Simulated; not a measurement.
# BH2+ (singlet): correlated methods under varied settings at angle H2–B1–H3 = 156.1°

What do other methods and options give for BH2+ (singlet) at this geometry, and how long do they take?

The runs use an electronic-structure code, Gaussian basis; the settings change from run to run.

7 further runs of the same task are left out: 1 for a known fault of the program, 4 that didn't finish, 2 set aside as unsound or not needed.

## Step 1: The geometry

The geometry derives from a PBE0/def2-TZVP stationary point (not a proven minimum). One angle is set to the value named; bond lengths are kept.

3 atoms, charge 1, spin multiplicity 1.

Atoms are counted from 1 here; the program's logs count them from 0.

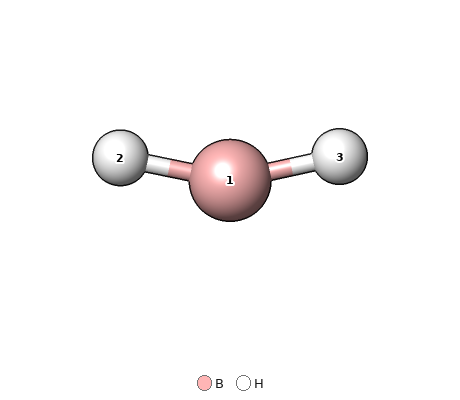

The geometry (boron pink, hydrogen white); atoms are numbered from 1 in the order of the file.

Geometry (Å):

```xyz
3

B    -0.03837    0.00000    0.00000
H     0.20579    0.00000   -1.15363
H     0.20579    0.00000    1.15363
```

## Step 2: CISD/def2-TZVP

Contents of in.yaml:

```yaml
crystal:
  periodic: [false, false, false]
  atoms:
    - {symbol: B, position_ang: [-0.038372, 0.000000, 0.000000]}
    - {symbol: H, position_ang: [0.205787, 0.000000, -1.153627]}
    - {symbol: H, position_ang: [0.205787, 0.000000, 1.153627]}
basis:
  gaussian: {orbitals: def2-TZVP}
total_charge: 1
correlation: {active_space: {ras: {orbitals: [2, 0, 40], electrons: 4, max_holes: 2, max_particles: 2}, fixed_orbitals: true}}
```

Started as:

```bash
> dft run in.yaml --threads 1 --pin off --events-out ev --progress --plain --max-ram 2393MiB
```

Log:

```text
Functional definition: HF
  name "HF"
  cite "Fock, Z. Phys. 61, 126 (1930) doi:10.1007/BF01340294"
  parent pbe
  exchange = exact_x
  correlation = 0
294 factors; integrals over basis functions are off by at most 9.8e-4 eV
mean field evaluation 1: about -692.7864 eV, gradient 8.2e0 eV
mean field evaluation 2: about -692.7856 eV, gradient 8.1e0 eV
mean field evaluation 4: about -693.1116 eV, gradient 1.8e-1 eV
mean field evaluation 8: about -693.1117 eV, gradient 2.0e-4 eV
mean field -693.11170840 eV, -25.4713854755 hartree, gradient 6.9e-7 eV, S^2 0.000000; 0 other end points of the search recorded, 0 dependent functions left out
reference -693.11170840 eV, -25.4713854755 hartree; 3, 3 occupied and 40, 40 virtual orbitals, 294 factors
state -695.32177331 eV, -25.5526038631 hartree
Total energy: -695.32177331 eV, -25.5526038631 hartree
```

Run time: 1.8 s. Hardware: 1 thread of Intel Xeon at 2.50GHz, shared host.

From the report: 2,351 determinants.

## Step 3: CISD/cc-pVTZ

Contents of in.yaml:

```yaml
crystal:
  periodic: [false, false, false]
  atoms:
    - {symbol: B, position_ang: [-0.038372, 0.000000, 0.000000]}
    - {symbol: H, position_ang: [0.205787, 0.000000, -1.153627]}
    - {symbol: H, position_ang: [0.205787, 0.000000, 1.153627]}
basis:
  gaussian: {orbitals: cc-pVTZ}
total_charge: 1
correlation: {active_space: {ras: {orbitals: [2, 0, 55], electrons: 4, max_holes: 2, max_particles: 2}, fixed_orbitals: true}}
scf: {lower_state_search: off}
```

Same command.

Log:

```text
Functional definition: HF
  name "HF"
  cite "Fock, Z. Phys. 61, 126 (1930) doi:10.1007/BF01340294"
  parent pbe
  exchange = exact_x
  correlation = 0
these checks for a lower state are left out or cut short: stability, starts, cluster_reference, orbital_swaps, neighbouring_geometries, increment
323 factors; integrals over basis functions are off by at most 1.1e-3 eV
mean field evaluation 1: about -692.7853 eV, gradient 8.4e0 eV
mean field evaluation 2: about -692.7830 eV, gradient 8.4e0 eV
mean field evaluation 4: about -693.1108 eV, gradient 1.9e-1 eV
mean field evaluation 8: about -693.1110 eV, gradient 2.3e-4 eV
mean field -693.11095564 eV, -25.4713578121 hartree, gradient 1.1e-6 eV, S^2 0.000000; 0 other end points of the search recorded, 0 dependent functions left out
reference -693.11095564 eV, -25.4713578121 hartree; 3, 3 occupied and 55, 55 virtual orbitals, 323 factors
state -695.40859122 eV, -25.5557943626 hartree
Total energy: -695.40859122 eV, -25.5557943626 hartree
Checks for a lower state left out: stability, starts, cluster_reference, orbital_swaps, neighbouring_geometries, increment
```

Wall time 2.9 s (1 thread of Intel Xeon at 2.50GHz, shared host).

From the report: 4,287 determinants.

## Step 4: CASSCF(4,7)/6-31++G**

Contents of in.yaml:

```yaml
crystal:
  periodic: [false, false, false]
  atoms:
    - {symbol: B, position_ang: [-0.038372, 0.000000, 0.000000]}
    - {symbol: H, position_ang: [0.205787, 0.000000, -1.153627]}
    - {symbol: H, position_ang: [0.205787, 0.000000, 1.153627]}
basis:
  gaussian: {orbitals: "6-31++G**"}
total_charge: 1
correlation: {active_space: {window: {electrons: 4, orbitals: 7}}}
```

Same command.

Log:

```text
Functional definition: HF
  name "HF"
  cite "Fock, Z. Phys. 61, 126 (1930) doi:10.1007/BF01340294"
  parent pbe
  exchange = exact_x
  correlation = 0
281 factors; integrals over basis functions are off by at most 9.4e-4 eV
mean field evaluation 1: about -692.6571 eV, gradient 8.1e0 eV
mean field evaluation 2: about -692.6555 eV, gradient 8.1e0 eV
mean field evaluation 4: about -692.9619 eV, gradient 1.8e-1 eV
mean field evaluation 8: about -692.9622 eV, gradient 2.0e-4 eV
mean field -692.96216067 eV, -25.4658896981 hartree, gradient 6.8e-7 eV, S^2 0.000000; 0 other end points of the search recorded, 0 dependent functions left out
reference -692.96216067 eV, -25.4658896981 hartree; 3, 3 occupied and 28, 28 virtual orbitals, 281 factors
state -694.36649912 eV, -25.5174981840 hartree
Total energy: -694.36649912 eV, -25.5174981840 hartree
```

It took 6 s on 1 thread of Intel Xeon at 2.50GHz, shared host.

From the report: 441 determinants; active occupations 1.97, 1.97, 0.02, 0.01, 0.01, 0.01, 0.01.

## Step 5: CCSD(T) on UHF/6-31G

in.yaml, as its differences from that of step 4:

```diff
@@ -7,4 +7,6 @@
 basis:
-  gaussian: {orbitals: "6-31++G**"}
+  gaussian: {orbitals: 6-31G, point_charges: [{charge: 1.00, position_ang: [3.244, 0.831, 0.908]}]}
 total_charge: 1
-correlation: {active_space: {window: {electrons: 4, orbitals: 7}}}
+magnetization: {spin_polarized: true, initial_magnetization: 0}
+correlation: {method: ccsd_t, electrons: valence}
+output: {forces: true}
```

Launched as before.

Log, shortened:

```text
Functional definition: HF
  name "HF"
  cite "Fock, Z. Phys. 61, 126 (1930) doi:10.1007/BF01340294"
  parent pbe
[...]
190 factors; integrals over basis functions are off by at most 2.5e-4 eV
[...]
mean field -688.61088373 eV, -25.3059832198 hartree, gradient 7.7e-6 eV, S^2 0.000000; 1 other end points of the search recorded, 0 dependent functions left out
1 core orbitals not correlated: weight in the atoms' cores, before any rotation towards them, 1.000 or more for the frozen orbitals, at most 0.000 for the correlated occupied ones
reference -688.61088373 eV, -25.3059832198 hartree; 2, 2 occupied and 10, 10 virtual orbitals, 190 factors
second order -0.95691121 eV of doubles, -0.00000000 eV of singles
cycle   1  -1.20670709 eV  change   -2.5e-1 eV  update   3.6e-2
[...]
cycle   9  -1.32134244 eV  change   -3.5e-6 eV  update   1.0e-6
perturbative correction -0.01149765 eV, -0.0004225310 hartree
[...]
Total energy: -689.94372382 eV, -25.3549641896 hartree
Atom 0 at    -0.038372     0.000000     0.000000 Å, force     0.283440    -0.272337    -0.202599 eV/Å
Atom 1 at     0.205787     0.000000    -1.153627 Å, force    -0.633836     0.009761    -0.399602 eV/Å
Atom 2 at     0.205787     0.000000     1.153627 Å, force    -0.666902     0.006215     0.327007 eV/Å
Dipole moment:    -0.159711    -0.018937    -0.031623 e Å
```

It took 1.1 s on 1 thread of Intel Xeon at 2.50GHz, shared host.

From the report: ⟨S²⟩ of the determinant 0.000 (pure singlet: 0.00); correlation -1.3328 eV; T1 0.007; largest double amplitude 0.07.

## Step 6: NEVPT2(2,7)/def2-SVPD

Contents of in.yaml:

```yaml
crystal:
  periodic: [false, false, false]
  atoms:
    - {symbol: B, position_ang: [-0.038372, 0.000000, 0.000000]}
    - {symbol: H, position_ang: [0.205787, 0.000000, -1.153627]}
    - {symbol: H, position_ang: [0.205787, 0.000000, 1.153627]}
basis:
  gaussian: {orbitals: def2-SVPD}
total_charge: 1
hamiltonian: {pseudopotentials: {relativity: none}}
correlation: {method: sc_nevpt2, electrons: valence, active_space: {window: {electrons: 2, orbitals: 7}}}
output: {forces: true}
```

The command is unchanged.

Log, shortened:

```text
Functional definition: HF
  name "HF"
  cite "Fock, Z. Phys. 61, 126 (1930) doi:10.1007/BF01340294"
  parent pbe
[...]
361 factors; integrals over basis functions are off by at most 5.5e-4 eV
[...]
mean field -692.27684522 eV, -25.4407048198 hartree, gradient 1.4e-6 eV, S^2 0.000000; 0 other end points of the search recorded, 0 dependent functions left out
reference -692.27684522 eV, -25.4407048198 hartree; 3, 3 occupied and 33, 33 virtual orbitals, 361 factors
state -693.20038302 eV, -25.4746442077 hartree
state -693.20038302 eV, -25.4746442077 hartree; corrected -693.98040295 eV, -25.5033094115 hartree
[...]
WARN: the results are in doubt because the forces break the atoms' symmetry
Total energy: -693.98040295 eV, -25.5033094115 hartree
Atom 0 at    -0.038372     0.000000     0.000000 Å, force     1.405015     0.000000     0.172404 eV/Å
Atom 1 at     0.205787     0.000000    -1.153627 Å, force    -0.684264    -0.000000    -0.431747 eV/Å
Atom 2 at     0.205787     0.000000     1.153627 Å, force    -0.720752    -0.000000     0.259343 eV/Å
Dipole moment:    -0.103943    -0.000000    -0.004537 e Å
In doubt: the forces break the atoms' symmetry
```

It took 4.4 s on 1 thread of Intel Xeon at 2.50GHz, shared host.

From the report: 29 determinants; active occupations 1.96, 0.01, 0.01, 0.01, 0.00, 0.00, 0.00. The program marks this result as in doubt; its last lines say why.

## Step 7: MRCISD+Q(relaxed)(4,8)/6-31G

Contents of in.yaml:

```yaml
crystal:
  periodic: [false, false, false]
  atoms:
    - {symbol: B, position_ang: [-0.038372, 0.000000, 0.000000]}
    - {symbol: H, position_ang: [0.205787, 0.000000, -1.153627]}
    - {symbol: H, position_ang: [0.205787, 0.000000, 1.153627]}
basis:
  gaussian: {orbitals: 6-31G}
total_charge: 1
correlation: {method: fic_mrcisd_q_relaxed, electrons: outside_noble_gas, active_space: {window: {electrons: 4, orbitals: 8}}}
```

The command is unchanged.

Log, shortened:

```text
Functional definition: HF
  name "HF"
  cite "Fock, Z. Phys. 61, 126 (1930) doi:10.1007/BF01340294"
  parent pbe
[...]
190 factors; integrals over basis functions are off by at most 2.5e-4 eV
[...]
mean field -692.61600283 eV, -25.4531686321 hartree, gradient 2.0e-6 eV, S^2 0.000000; 0 other end points of the search recorded, 0 dependent functions left out
reference -692.61600283 eV, -25.4531686321 hartree; 3, 3 occupied and 10, 10 virtual orbitals, 190 factors
state -693.94771781 eV, -25.5021082547 hartree
contracted CI cycle   1: correlation 0.00000000 eV, 0.0000000000 hartree, residual 1.18e0 eV
contracted CI cycle   2: correlation -0.02522089 eV, -0.0009268506 hartree, residual 2.81e-1 eV
contracted CI cycle   3: correlation -0.02645610 eV, -0.0009722436 hartree, residual 9.49e-2 eV
contracted CI cycle   4: correlation -0.02660598 eV, -0.0009777518 hartree, residual 3.34e-2 eV
contracted CI cycle   5: correlation -0.02662698 eV, -0.0009785235 hartree, residual 1.29e-2 eV
contracted CI cycle   6: correlation -0.02662995 eV, -0.0009786326 hartree, residual 5.93e-3 eV
contracted CI cycle   7: correlation -0.02663065 eV, -0.0009786582 hartree, residual 2.32e-3 eV
contracted CI cycle   8: correlation -0.02663074 eV, -0.0009786616 hartree, residual 7.85e-4 eV
state -693.94771781 eV, -25.5021082547 hartree; corrected -693.97436292 eV, -25.5030874448 hartree
Total energy: -693.97436292 eV, -25.5030874448 hartree
```

Run time: 4.1 s. Hardware: 1 thread of Intel Xeon at 2.50GHz, shared host.

From the report: 250 determinants; active occupations 1.97, 1.96, 0.02, 0.01, 0.01, 0.01, 0.00, 0.00.

## Step 8: CCSDT on UHF/6-31G*

Contents of in.yaml:

```yaml
crystal:
  periodic: [false, false, false]
  atoms:
    - {symbol: B, position_ang: [-0.038372, 0.000000, 0.000000]}
    - {symbol: H, position_ang: [0.205787, 0.000000, -1.153627]}
    - {symbol: H, position_ang: [0.205787, 0.000000, 1.153627]}
basis:
  gaussian: {orbitals: "6-31G*"}
total_charge: 1
magnetization: {spin_polarized: true, initial_magnetization: 0}
correlation: {method: ccsdt, electrons: outside_noble_gas}
scf: {omitted_lower_state_checks: [cluster_reference]}
```

Same command.

Log, shortened:

```text
Functional definition: HF
  name "HF"
  cite "Fock, Z. Phys. 61, 126 (1930) doi:10.1007/BF01340294"
  parent pbe
[...]
323 factors; integrals over basis functions are off by at most 1.9e-7 eV
[...]
mean field -692.88602617 eV, -25.4630918067 hartree, gradient 3.0e-6 eV, S^2 0.000000; 0 other end points of the search recorded, 0 dependent functions left out
1 core orbitals not correlated: weight in the atoms' cores, before any rotation towards them, 1.000 or more for the frozen orbitals, at most 0.000 for the correlated occupied ones
reference -692.88602617 eV, -25.4630918067 hartree; 2, 2 occupied and 16, 16 virtual orbitals, 323 factors
second order -1.31903535 eV of doubles, -0.00000000 eV of singles
cycle   1  -1.61119716 eV  change   -2.9e-1 eV  update   3.9e-2
[...]
cycle  10  -1.75928476 eV  change   -4.2e-7 eV  update   2.6e-7
Total energy: -694.64531093 eV, -25.5277443291 hartree
Checks for a lower state left out: cluster_reference
```

Wall time 2.4 s (1 thread of Intel Xeon at 2.50GHz, shared host).

From the report: ⟨S²⟩ of the determinant 0.000 (pure singlet: 0.00); correlation -1.7593 eV; T1 0.009; largest double amplitude 0.07.

## Step 9: CCSD/6-31++G**

Contents of in.yaml:

```yaml
crystal:
  periodic: [false, false, false]
  atoms:
    - {symbol: B, position_ang: [-0.038372, 0.000000, 0.000000]}
    - {symbol: H, position_ang: [0.205787, 0.000000, -1.153627]}
    - {symbol: H, position_ang: [0.205787, 0.000000, 1.153627]}
basis:
  gaussian: {orbitals: "6-31++G**", point_charges: [{charge: -1.00, position_ang: [5.172, -0.420, 0.991]}]}
total_charge: 1
magnetization: {spin_polarized: true, initial_magnetization: 0}
hamiltonian: {xc: {name: PBE0}}
correlation: {method: ccsd, electrons: outside_noble_gas}
```

Launched as before.

Log, shortened:

```text
Functional definition: PBE0
  name "PBE0"
  cite "Adamo & Barone, J. Chem. Phys. 110, 6158 (1999) doi:10.1063/1.478522"
  cite "Perdew, Burke & Ernzerhof, Phys. Rev. Lett. 77, 3865 (1996) doi:10.1103/PhysRevLett.77.3865"
  parent pbe
[...]
281 factors; integrals over basis functions are off by at most 9.4e-4 eV
[...]
mean field -698.65240175 eV, -25.6750022007 hartree, gradient 9.8e-6 eV, S^2 0.000000; 0 other end points of the search recorded, 0 dependent functions left out
1 core orbitals not correlated: weight in the atoms' cores, before any rotation towards them, 1.000 or more for the frozen orbitals, at most 0.000 for the correlated occupied ones
reference -695.59307003 eV, -25.5625738337 hartree; 2, 2 occupied and 28, 28 virtual orbitals, 281 factors
second order -1.62590167 eV of doubles, -0.03335053 eV of singles
cycle   1  -1.96987239 eV  change   -3.1e-1 eV  update   3.6e-2
[...]
cycle   8  -2.08745817 eV  change    2.7e-6 eV  update   2.5e-6
Total energy: -697.68052820 eV, -25.6392865066 hartree
```

It took 2.4 s on 1 thread of Intel Xeon at 2.50GHz, shared host.

From the report: ⟨S²⟩ of the determinant 0.000 (pure singlet: 0.00); correlation -2.0875 eV; T1 0.008; largest double amplitude 0.06. The orbitals are Kohn-Sham ones, so correlation energy and T1 don't compare with those on Hartree-Fock orbitals.

## Step 10: MP2 on RHF/cc-pVDZ

Contents of in.yaml:

```yaml
crystal:
  periodic: [false, false, false]
  atoms:
    - {symbol: B, position_ang: [-0.038372, 0.000000, 0.000000]}
    - {symbol: H, position_ang: [0.205787, 0.000000, -1.153627]}
    - {symbol: H, position_ang: [0.205787, 0.000000, 1.153627]}
basis:
  gaussian: {orbitals: cc-pVDZ}
total_charge: 1
magnetization: {spin_polarized: false}
correlation: {method: mp2, electrons: valence}
accuracy: high
```

The command is unchanged.

Log:

```text
Functional definition: HF
  name "HF"
  cite "Fock, Z. Phys. 61, 126 (1930) doi:10.1007/BF01340294"
  parent pbe
  exchange = exact_x
  correlation = 0
445 factors; integrals over basis functions are off by at most 3.1e-9 eV
mean field evaluation 1: about -692.6177 eV, gradient 7.8e0 eV
mean field evaluation 2: about -692.6171 eV, gradient 7.8e0 eV
mean field evaluation 4: about -692.9186 eV, gradient 1.9e-1 eV
mean field evaluation 8: about -692.9189 eV, gradient 8.3e-6 eV
mean field -692.91891852 eV, -25.4643005783 hartree, gradient 2.2e-8 eV, S^2 0.000000; 0 other end points of the search recorded, 0 dependent functions left out
1 core orbitals not correlated: weight in the atoms' cores, before any rotation towards them, 1.000 or more for the frozen orbitals, at most 0.000 for the correlated occupied ones
reference -692.91891852 eV, -25.4643005783 hartree; 2, 2 occupied and 21, 21 virtual orbitals, 445 factors
second order -1.51133357 eV of doubles, -0.00000000 eV of singles
Total energy: -694.43025208 eV, -25.5198410624 hartree
```

Run time: 0.64 s. Hardware: 1 thread of Intel Xeon at 2.50GHz, shared host.

## Step 11: The runs in one table

 † marks a result that the program doubts.

| level | correlated | functions | energy (eV) | time |
| --- | --- | --- | --- | --- |
| CISD/def2-TZVP | valence | 43 | -695.3218 | 1.8 s |
| CISD/cc-pVTZ | outside noble gas | 58 | -695.4086 | 2.9 s |
| CASSCF(4,7)/6-31++G** |  | 31 | -694.3665 | 6 s |
| CCSD(T) on UHF/6-31G (beside a point charge) | valence | 13 | -689.9437 | 1.1 s |
| NEVPT2(2,7)/def2-SVPD † | valence | 36 | -693.9804 | 4.4 s |
| MRCISD+Q(relaxed)(4,8)/6-31G | outside noble gas | 13 | -693.9744 | 4.1 s |
| CCSDT on UHF/6-31G* | outside noble gas | 19 | -694.6453 | 2.4 s |
| CCSD/6-31++G** (beside a point charge, on PBE0 orbitals) | outside noble gas | 31 | -697.6805 | 2.4 s |
| MP2 on RHF/cc-pVDZ | valence | 24 | -694.4303 | 0.64 s |

## Step 12: What came out

| quantity | value |
| --- | --- |
| runs | 9 |
| quickest | MP2 on RHF/cc-pVDZ, 0.64 s |
| slowest | CASSCF(4,7)/6-31++G**, 6 s |

Total energies in different bases, with other cores or another treatment of relativity can't be set against each other. CASSCF(4,7)/6-31++G** took 9 times as long as MP2 on RHF/cc-pVDZ; the jobs differ in more than the method.
